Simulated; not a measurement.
CoSi: geometry relaxation (part 1 of 2)

- system: CoSi (P6/mmm, 6 atoms in the cell)
- method: DFT PBEsol, scalar-relativistic, plane waves, PAW, no spin polarisation

The structure was made by swapping elements on the sites of another compound; it need not be a known phase. It belongs to a series of runs on one base structure; here: Sn -> Si on all its sites, cell and atoms relaxed.

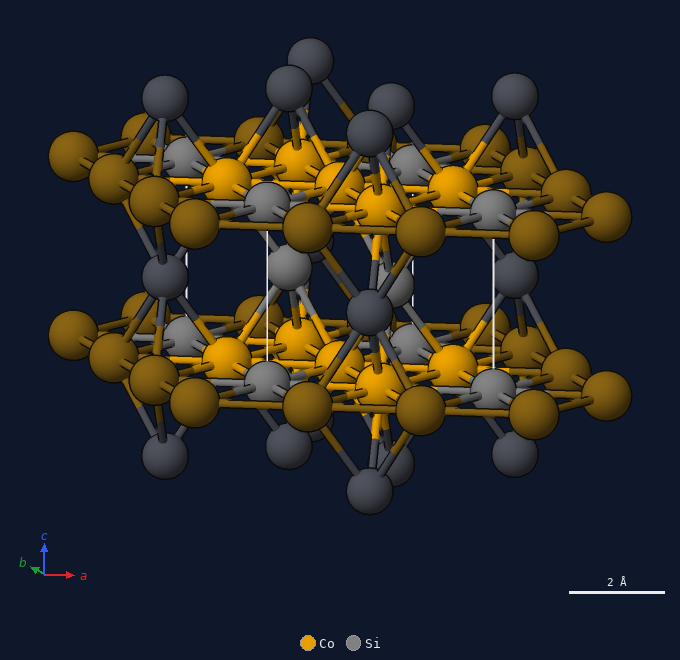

**Figure 1.** The structure as given in the input (ball-and-stick view of the cell of the calculation, seen slightly off an axis; neighbours outside the cell are drawn fainter). An atom can appear more than once, as a periodic image. Near neighbours in the periodic cell (some may lie outside the picture): Co has 4 Co at 2.42 Å and 6 Si at 2.39 to 2.42 Å; Si has 6 Co at 2.39 to 2.42 Å.

### Input file
```yaml
crystal:
  lattice:
    - [4.8451132585, 0.0, 0.0]
    - [-2.4225566293, 4.1959911661, 0.0]
    - [0.0, 0.0, 3.86931379]
  atoms:
    - { symbol: Co, position: [0.0, 0.5, 0.0] }
    - { symbol: Co, position: [0.5, 0.5, 0.0] }
    - { symbol: Co, position: [0.5, 0.0, 0.0] }
    - { symbol: Si, position: [0.6666666667, 0.3333333333, 0.5] }
    - { symbol: Si, position: [0.3333333333, 0.6666666667, 0.5] }
    - { symbol: Si, position: [0.0, 0.0, 0.0] }
basis:
  ecutwfc: 420
kpoints:
  mp_grid: { grid: [6, 6, 6] }
hamiltonian:
  xc: pbesol
scf:
  occupations: { method: gaussian, width: 0.1 }
output:
  forces: true
  stress: true
  eigenvalues: true
relax:
  adjacent_minimum: "off"
  f_tol: 0.05
  max_steps: 60
  cell: { stress_tol: 0.5 }
```

Run on 2 threads of Intel Xeon (Sapphire Rapids), 32 GiB of memory available, shared host.

Launch command:
```bash
dft run input.yaml --threads 2 --pin off --max-ram 5120MiB --backend cpu --events-out ev --progress --plain --runs-dir out
```

### Output
```
Engine: dft, x86_64-unknown-linux-gnu
Pseudopotentials: kind: paw
Pseudopotential: Co, paw, valence charge 17, recommended cutoff 420 eV (normal), Co.paw
Pseudopotential: Si, paw, valence charge 4, recommended cutoff 420 eV (normal), Si.paw
Functional definition: PBEsol
  exchange = pbesol_x
  correlation = pbesol_c
Crystal: 6 atoms, lattice volume = 78.663 Å³
Basis set: ecut = 420 eV, 1519 PW (Γ), exchange–correlation on 72×72×54 points (8 copies of the dense FFT grid, shifted against one another)
Bands: 38, of which v1, the nominal top of the filled ones, is band 32 counted from 1 (31 counted from 0)
Symmetry: 24 space group operations
Space group: P6/mmm (ITA 191), of the structure as read, at distance tolerance 4.3e-5 Å
k-points: 28 of 216
Non-local potential: Co, projectors of the file, l = 0: 3, l = 1: 2, l = 2: 3, l = 3: 1
Non-local potential: Si, projectors of the file, l = 0: 2, l = 1: 2, l = 2: 2
PAW form: soft (Blöchl's): semilocal exchange-correlation on the pseudo side does not see the compensation charge
PAW frozen core: Co, regenerated for the run's functional, and the local potential with it (the file was generated under x = pbe(κ = 0.804, μ = 0.2195149727645171), c = pbe(β = 0.06672455060314922))
PAW frozen core: Si, regenerated for the run's functional, and the local potential with it (the file was generated under x = pbe(κ = 0.804, μ = 0.2195149727645171), c = pbe(β = 0.06672455060314922))
PAW one-centre angular grid: Co, 590 points (default); XC on 64 Gauss nodes
PAW one-centre angular grid: Si, 110 points (default); XC on 64 Gauss nodes
Initial density: superposition of atomic densities (neutral atoms: chi_scale 0, normalization atom), corrected by the library's trained network
Initial wavefunctions: pseudopotential atomic-orbital guess
Functional: x = pbesol(κ = 0.804, μ = 0.12345679012345678), c = pbesol(β = 0.046)
SCF iter   1: F=—  HF=-17146.344424 eV  |F-HF|=—  |Δ(HF+E_count)|=         —  Δρ=9.93e-3  dr2=4.16e-2  ethr=1.77e-3  ⟨swp⟩=6.2  Hψ=4237  notcnv=0
preconditioner: auto → Kerker (q_TF=auto, 2.629 Å⁻¹)  [metal: Δε(μ)=0.033 eV  Ē_g=5.768 eV  σ=0.100 eV  W_gap=0.18  n_scr=26 (ndim 8)  ℏωp=26.1 eV  f_vac=0.000  D(μ)=3.74/eV (n_scr^D=26)]
SCF iter   2: F=—  HF=-17146.335309 eV  |F-HF|=—  |Δ(HF+E_count)|=   9.12e-3  Δρ=3.53e-3  dr2=1.11e-2  ethr=6.60e-5  ⟨swp⟩=2.6  Hψ=1832  notcnv=0  defer=11
SCF iter   3: F=—  HF=-17146.332905 eV  |F-HF|=—  |Δ(HF+E_count)|=   2.40e-3  Δρ=1.27e-3  dr2=2.79e-3  ethr=1.76e-5  ⟨swp⟩=1.9  Hψ=1205  notcnv=0  defer=11
SCF iter   4: F=—  HF=-17146.332289 eV  |F-HF|=—  |Δ(HF+E_count)|=   6.17e-4  Δρ=2.75e-4  dr2=1.10e-4  ethr=4.43e-6  ⟨swp⟩=2.0  Hψ=1355  notcnv=0  defer=11
SCF iter   5: F=—  HF=-17146.332276 eV  |F-HF|=—  |Δ(HF+E_count)|=   1.27e-5  Δρ=7.96e-5  dr2=7.33e-6  ethr=1.74e-7  ⟨swp⟩=2.1  Hψ=1478  notcnv=0  defer=11
SCF iter   6: F=—  HF=-17146.332264 eV  |F-HF|=—  |Δ(HF+E_count)|=   1.22e-5  Δρ=4.64e-5  dr2=1.78e-6  ethr=1.16e-8  ⟨swp⟩=2.1  Hψ=1461  notcnv=0  defer=12
SCF iter   7: F=—  HF=-17146.332264 eV  |F-HF|=—  |Δ(HF+E_count)|=   4.37e-8  Δρ=1.11e-5  dr2=9.34e-8  ethr=1.59e-10  ⟨swp⟩=7.2  Hψ=4948  notcnv=0
SCF iter   8: F=-17146.332264 eV  HF=-17146.332264 eV  |F-HF|=5.27e-8  |Δ(HF+E_count)|=   5.75e-9  Δρ=9.16e-6  dr2=7.60e-8  ethr=1.48e-10  ⟨swp⟩=4.0  Hψ=3461  notcnv=0
SCF 1 converged in 8 iterations: F = -17146.332264 eV  dr2 = 7.60e-8
  greatest PAW one-centre occupation: 1.000 electrons in one spin orbital (limit 2), on the Co atom at site 0 (counted from 0), in its partial waves of l = 1
relax step   1: F+E_penalty+E_count = -17146.33226364 eV  Δ(F+E_penalty+E_count) = +0.000e0 eV  max|allowed force component| = 7.401e-17 eV/Å  Δτ_max = 0.0000 Å  P = -12.453 GPa  Ω = 78.663 Å³  (8 SCF iters, dr2 threshold 1.00e-7 eV, accepted)
Crystal: 6 atoms, lattice volume = 75.454 Å³
Basis set: ecut = 420 eV, 1477 PW (Γ), exchange–correlation on 72×72×54 points (8 copies of the dense FFT grid, shifted against one another)
Initial density: handed on by an earlier stage of this run
Initial wavefunctions: those handed on with the density
iter 1 solved again at ethr=3.63e-5 eV; its pass at ethr=3.10e-3 eV (dr2=2.29e-2 eV) is discarded
SCF iter   1: F=—  HF=-17146.557489 eV  |F-HF|=—  |Δ(HF+E_count)|=         —  Δρ=4.17e-3  dr2=2.33e-2  ethr=3.63e-5  ⟨swp⟩=1.4  Hψ=4955  notcnv=0
preconditioner: auto → Kerker (q_TF=auto, 2.647 Å⁻¹)  [metal: Δε(μ)=0.030 eV  Ē_g=6.029 eV  σ=0.100 eV  W_gap=0.17  n_scr=26 (ndim 8)  ℏωp=26.7 eV  f_vac=0.000  D(μ)=3.38/eV (n_scr^D=26)]
SCF iter   2: F=—  HF=-17146.553366 eV  |F-HF|=—  |Δ(HF+E_count)|=   4.12e-3  Δρ=2.60e-3  dr2=1.32e-2  ethr=3.63e-5  ⟨swp⟩=1.0  Hψ=1064  notcnv=0
SCF iter   3: F=—  HF=-17146.549906 eV  |F-HF|=—  |Δ(HF+E_count)|=   3.46e-3  Δρ=7.92e-4  dr2=8.59e-4  ethr=2.09e-5  ⟨swp⟩=2.4  Hψ=1429  notcnv=0
SCF iter   4: F=—  HF=-17146.549642 eV  |F-HF|=—  |Δ(HF+E_count)|=   2.64e-4  Δρ=2.91e-4  dr2=8.30e-5  ethr=1.36e-6  ⟨swp⟩=2.0  Hψ=1613  notcnv=0
SCF iter   5: F=—  HF=-17146.549676 eV  |F-HF|=—  |Δ(HF+E_count)|=   3.49e-5  Δρ=2.85e-4  dr2=4.99e-5  ethr=1.32e-7  ⟨swp⟩=2.0  Hψ=1552  notcnv=0
SCF iter   6: F=—  HF=-17146.549674 eV  |F-HF|=—  |Δ(HF+E_count)|=   2.70e-6  Δρ=1.01e-4  dr2=6.62e-6  ethr=7.92e-8  ⟨swp⟩=1.0  Hψ=1065  notcnv=0
SCF iter   7: F=—  HF=-17146.549673 eV  |F-HF|=—  |Δ(HF+E_count)|=   5.31e-7  Δρ=3.12e-5  dr2=7.06e-7  ethr=1.05e-8  ⟨swp⟩=2.0  Hψ=1562  notcnv=0
SCF iter   8: F=-17146.549673 eV  HF=-17146.549673 eV  |F-HF|=6.93e-9  |Δ(HF+E_count)|=   6.57e-9  Δρ=6.01e-6  dr2=2.23e-8  ethr=9.52e-10  ⟨swp⟩=5.2  Hψ=4495  notcnv=0
SCF 2 converged in 8 iterations: F = -17146.549673 eV  dr2 = 2.23e-8
  greatest PAW one-centre occupation: 1.000 electrons in one spin orbital (limit 2), on the Co atom at site 1 (counted from 0), in its partial waves of l = 1
relax step   2: F+E_penalty+E_count = -17146.54967321 eV  Δ(F+E_penalty+E_count) = -2.174e-1 eV  max|allowed force component| = 7.401e-17 eV/Å  Δτ_max = 0.0000 Å  P = -5.738 GPa  Ω = 75.454 Å³  energy of the carried Pulay correction = +1.807e-3 eV  (8 SCF iters, dr2 threshold 6.00e-7 eV, accepted)
Crystal: 6 atoms, lattice volume = 72.838 Å³
Basis set: ecut = 420 eV, 1375 PW (Γ), exchange–correlation on 72×72×54 points (8 copies of the dense FFT grid, shifted against one another)
iter 1 solved again at ethr=2.34e-5 eV; its pass at ethr=3.10e-3 eV (dr2=1.47e-2 eV) is discarded
SCF iter   1: F=—  HF=-17146.606376 eV  |F-HF|=—  |Δ(HF+E_count)|=         —  Δρ=3.95e-3  dr2=1.55e-2  ethr=2.34e-5  ⟨swp⟩=2.2  Hψ=5619  notcnv=0
preconditioner: auto → Kerker (q_TF=auto, 2.663 Å⁻¹)  [metal: Δε(μ)=0.027 eV  Ē_g=6.250 eV  σ=0.100 eV  W_gap=0.15  n_scr=26 (ndim 8)  ℏωp=27.2 eV  f_vac=0.000  D(μ)=3.10/eV (n_scr^D=26)]
SCF iter   2: F=—  HF=-17146.603518 eV  |F-HF|=—  |Δ(HF+E_count)|=   2.86e-3  Δρ=2.24e-3  dr2=7.92e-3  ethr=2.34e-5  ⟨swp⟩=1.0  Hψ=1064  notcnv=0
SCF iter   3: F=—  HF=-17146.601536 eV  |F-HF|=—  |Δ(HF+E_count)|=   1.98e-3  Δρ=5.56e-4  dr2=6.05e-4  ethr=1.26e-5  ⟨swp⟩=2.4  Hψ=1511  notcnv=0
SCF iter   4: F=—  HF=-17146.601373 eV  |F-HF|=—  |Δ(HF+E_count)|=   1.64e-4  Δρ=2.40e-4  dr2=5.50e-5  ethr=9.60e-7  ⟨swp⟩=2.0  Hψ=1613  notcnv=0
SCF iter   5: F=—  HF=-17146.601411 eV  |F-HF|=—  |Δ(HF+E_count)|=   3.81e-5  Δρ=1.91e-4  dr2=2.03e-5  ethr=8.73e-8  ⟨swp⟩=2.1  Hψ=1510  notcnv=0
SCF iter   6: F=—  HF=-17146.601409 eV  |F-HF|=—  |Δ(HF+E_count)|=   1.21e-6  Δρ=4.94e-5  dr2=1.65e-6  ethr=3.22e-8  ⟨swp⟩=1.2  Hψ=1102  notcnv=0
SCF iter   7: F=-17146.601409 eV  HF=-17146.601409 eV  |F-HF|=1.20e-7  |Δ(HF+E_count)|=   3.00e-7  Δρ=1.82e-5  dr2=3.53e-7  ethr=9.52e-10  ⟨swp⟩=6.2  Hψ=4658  notcnv=0
SCF 3 converged in 7 iterations: F = -17146.601409 eV  dr2 = 3.53e-7
relax step   3: F+E_penalty+E_count = -17146.60140901 eV  Δ(F+E_penalty+E_count) = -5.174e-2 eV  max|allowed force component| = 4.472e-17 eV/Å  Δτ_max = 0.0000 Å  P = +1.087 GPa  Ω = 72.838 Å³  energy of the carried Pulay correction = +3.334e-3 eV  (7 SCF iters, dr2 threshold 6.00e-7 eV, accepted)
Crystal: 6 atoms, lattice volume = 73.221 Å³
iter 1 solved again at ethr=5.38e-7 eV; its pass at ethr=3.10e-3 eV (dr2=3.39e-4 eV) is discarded
SCF iter   1: F=—  HF=-17146.602890 eV  |F-HF|=—  |Δ(HF+E_count)|=         —  Δρ=6.01e-4  dr2=3.57e-4  ethr=5.38e-7  ⟨swp⟩=3.0  Hψ=4889  notcnv=0
preconditioner: auto → Kerker (q_TF=auto, 2.661 Å⁻¹)  [metal: Δε(μ)=0.028 eV  Ē_g=6.198 eV  σ=0.100 eV  W_gap=0.15  n_scr=26 (ndim 8)  ℏωp=27.1 eV  f_vac=0.000  D(μ)=3.03/eV (n_scr^D=26)]
SCF iter   2: F=—  HF=-17146.602840 eV  |F-HF|=—  |Δ(HF+E_count)|=   4.96e-5  Δρ=3.40e-4  dr2=1.79e-4  ethr=5.38e-7  ⟨swp⟩=1.0  Hψ=1064  notcnv=0
SCF iter   3: F=—  HF=-17146.602795 eV  |F-HF|=—  |Δ(HF+E_count)|=   4.55e-5  Δρ=8.23e-5  dr2=1.42e-5  ethr=2.84e-7  ⟨swp⟩=2.4  Hψ=1509  notcnv=0
SCF iter   4: F=—  HF=-17146.602791 eV  |F-HF|=—  |Δ(HF+E_count)|=   3.37e-6  Δρ=2.72e-5  dr2=8.15e-7  ethr=2.26e-8  ⟨swp⟩=2.0  Hψ=1600  notcnv=0
iter 5 did not close the SCF: its close was put off for the readings that it lacked (scf_convergence_deferred on its scf_iter line)
SCF iter   5: F=-17146.602791 eV  HF=-17146.602791 eV  |F-HF|=3.75e-7  |Δ(HF+E_count)|=   1.75e-7  Δρ=3.33e-5  dr2=5.81e-7  ethr=1.29e-9  ⟨swp⟩=2.4  Hψ=1718  notcnv=0
SCF iter   6: F=-17146.602791 eV  HF=-17146.602791 eV  |F-HF|=1.59e-8  |Δ(HF+E_count)|=   5.05e-8  Δρ=6.53e-6  dr2=3.33e-8  ethr=9.23e-10  ⟨swp⟩=3.1  Hψ=3855  notcnv=0
SCF 4 converged in 6 iterations: F = -17146.602791 eV  dr2 = 3.33e-8
relax step   4: F+E_penalty+E_count = -17146.60279130 eV  Δ(F+E_penalty+E_count) = -1.382e-3 eV  max|allowed force component| = 5.551e-17 eV/Å  Δτ_max = 0.0000 Å  P = -0.004 GPa  Ω = 73.221 Å³  energy of the carried Pulay correction = +3.107e-3 eV  (6 SCF iters, dr2 threshold 6.00e-7 eV, accepted)
Basis set: ecut = 420 eV, 1375 PW (Γ), exchange–correlation on 64×64×50 points (8 copies of the dense FFT grid, shifted against one another)
Initial wavefunctions: pseudopotential atomic-orbital guess (no wavefunctions were taken with the density)
iter 1 solved again at ethr=6.58e-7 eV; its pass at ethr=3.10e-3 eV (dr2=4.15e-4 eV) is discarded
SCF iter   1: F=—  HF=-17146.600777 eV  |F-HF|=—  |Δ(HF+E_count)|=         —  Δρ=2.86e-4  dr2=8.18e-6  ethr=6.58e-7  ⟨swp⟩=3.0  Hψ=6713  notcnv=0
preconditioner: auto → Kerker (q_TF=auto, 2.661 Å⁻¹)  [metal: Δε(μ)=0.027 eV  Ē_g=6.200 eV  σ=0.100 eV  W_gap=0.15  n_scr=26 (ndim 8)  ℏωp=27.1 eV  f_vac=0.000  D(μ)=3.06/eV (n_scr^D=26)]
SCF iter   2: F=—  HF=-17146.600626 eV  |F-HF|=—  |Δ(HF+E_count)|=   1.52e-4  Δρ=1.68e-4  dr2=4.14e-6  ethr=1.30e-8  ⟨swp⟩=1.9  Hψ=1514  notcnv=0
SCF iter   3: F=—  HF=-17146.600621 eV  |F-HF|=—  |Δ(HF+E_count)|=   4.22e-6  Δρ=3.18e-5  dr2=2.71e-7  ethr=6.57e-9  ⟨swp⟩=2.0  Hψ=1148  notcnv=0
SCF iter   4: F=—  HF=-17146.600621 eV  |F-HF|=—  |Δ(HF+E_count)|=   3.04e-8  Δρ=4.11e-6  dr2=7.30e-9  ethr=4.30e-10  ⟨swp⟩=2.0  Hψ=1463  notcnv=0
iter 5 did not close the SCF: its close was put off for the readings that it lacked (scf_convergence_deferred on its scf_iter line)
SCF iter   5: F=-17146.600621 eV  HF=-17146.600621 eV  |F-HF|=3.30e-9  |Δ(HF+E_count)|=   7.63e-9  Δρ=2.43e-6  dr2=5.23e-9  ethr=1.16e-11  ⟨swp⟩=2.0  Hψ=1946  notcnv=0
SCF iter   6: F=-17146.600621 eV  HF=-17146.600621 eV  |F-HF|=1.35e-10  |Δ(HF+E_count)|=  4.18e-10  Δρ=5.63e-7  dr2=2.37e-10  ethr=8.30e-12  ⟨swp⟩=3.0  Hψ=3376  notcnv=0
SCF 5 converged in 6 iterations: F = -17146.600621 eV  dr2 = 2.37e-10
  greatest PAW one-centre occupation: 1.000 electrons in one spin orbital (limit 2), on the Co atom at site 2 (counted from 0), in its partial waves of l = 1
relax step   5: F+E_penalty+E_count = -17146.60062147 eV  Δ(F+E_penalty+E_count) = +2.170e-3 eV  max|allowed force component| = 7.401e-17 eV/Å  Δτ_max = 0.0000 Å  P = -0.044 GPa  Ω = 73.221 Å³  stress off target by 5.27e-2 GPa  SCF on the basis re-selected at this cell (its energy is not comparable with the rows above)  (6 SCF iters)
```

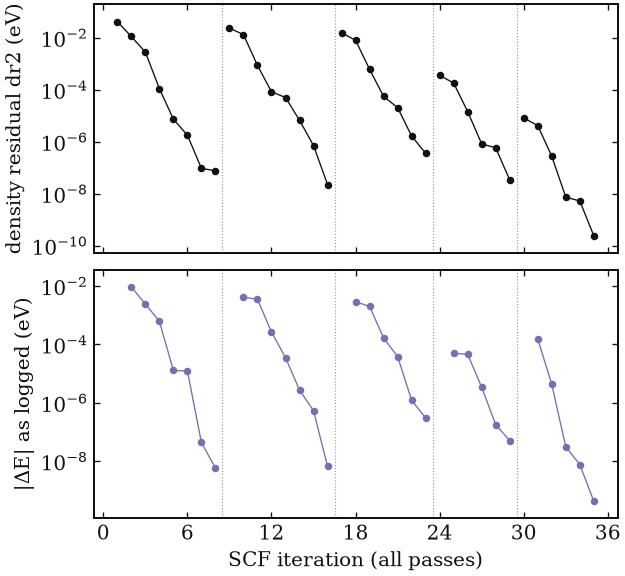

**Figure 2.** Convergence of the self-consistent field: density residual dr2 and size of the energy change against the SCF iteration. The dotted lines part the SCF passes of the relaxation: geometry steps, rejected trials and re-solves on a re-selected basis. The 5 passes take 6 to 8 iterations each, 35 in all.

The PBEsol cell relaxation behind this (6 atoms in its input) took 11 s of wall time on 2 threads of Intel Xeon Platinum 8488C (Sapphire Rapids). The machine was shared with other jobs. The program was a development build.
